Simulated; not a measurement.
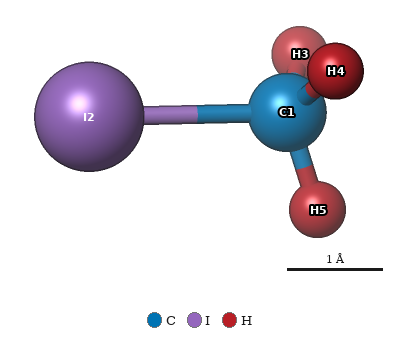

**Figure 1.** The input geometry (ball-and-stick view, seen at a tilt; atoms are numbered from 1 in the order of the input). Bond lengths as drawn: C–H 1.09 Å and C–I 2.13 Å.

**Run report: CH₃I, single-point calculation**

- system: CH₃I
- method: RKS B3LYP-D4/def2-TZVPPD

The geometry is one partner of a complex, in the basis of both. The input adds 2 ghost centres (basis functions without nuclei or electrons, not drawn) at the places of a partner molecule, so the energy is that in the basis of the pair. The geometry comes from this level: PBE0-D4/def2-TZVP.

## The input
```yaml
crystal:
  periodic: [false, false, false]
  atoms:
    - {symbol: C, position_ang: [-0.459264, 0.004339, 1.150428]}
    - {symbol: I, position_ang: [1.591358, 0.572684, 1.089383]}
    - {symbol: H, position_ang: [-0.540226, -0.866199, 1.793868]}
    - {symbol: H, position_ang: [-1.020920, 0.842144, 1.551725]}
    - {symbol: H, position_ang: [-0.764672, -0.225396, 0.134410]}
basis:
  gaussian:
    orbitals: "def2-TZVPPD.json"
    ghost_atoms:
      - {symbol: N, position_ang: [0.233417, -0.226870, -2.459209]}
      - {symbol: N, position_ang: [0.960306, -0.100502, -3.260603]}
hamiltonian: {xc: {name: B3LYP}, dispersion: d4}
```

Launched with:
```bash
dft run in.yaml --threads 4 --pin off --events-out ev --progress --plain --max-ram 9574MiB
```

## The program's output
```
Functional definition: B3LYP
  name "B3LYP"
  cite "Stephens, Devlin, Chabalowski & Frisch, J. Phys. Chem. 98, 11623 (1994) doi:10.1021/j100096a001"
  cite "Becke, Phys. Rev. A 38, 3098 (1988) doi:10.1103/PhysRevA.38.3098"
  cite "Lee, Yang & Parr, Phys. Rev. B 37, 785 (1988) doi:10.1103/PhysRevB.37.785"
  cite "Vosko, Wilk & Nusair, Can. J. Phys. 58, 1200 (1980) doi:10.1139/p80-159"
  parameter a0 = 0.2
  parameter ax = 0.72
  parameter ac = 0.81
  exchange = (1 - a0 - ax)*slater_x + ax*b88_x + a0*exact_x
  correlation = (1 - ac)*vwn_rpa_c + ac*lyp_c
1148 factors; their error is unknown
mean field evaluation 1: about -9184.6623 eV, gradient 4.8e1 eV
mean field evaluation 2: about -9177.8401 eV, gradient 6.7e1 eV
mean field evaluation 4: about -9190.0482 eV, gradient 3.1e0 eV
mean field evaluation 8: about -9190.0616 eV, gradient 1.9e-2 eV
mean field evaluation 16: about -9190.2393 eV, gradient 1.5e-5 eV
mean field -9190.23929348 eV, -337.7350646673 hartree, gradient 1.6e-5 eV, S^2 0.000000; 0 other end points of the search recorded, 0 dependent functions left out
reference -9190.23952850 eV, -337.7350733042 hartree; 17, 17 occupied and 204, 204 virtual orbitals, 1148 factors
Total energy: -9190.34591745 eV, -337.7389830262 hartree
```

## Results in brief

- outcome: converged
- total energy: −9190.3459 eV
- mean-field energy: −9190.2395 eV
- dispersion energy: −0.1064 eV
- SCF solution under orbital rotations: stable
- hardware: 4 threads of AMD EPYC, 63 GiB of memory available, shared host
- wall time: 2.7 s (CPU time 9.7 s)
- peak memory: 0.44 GiB
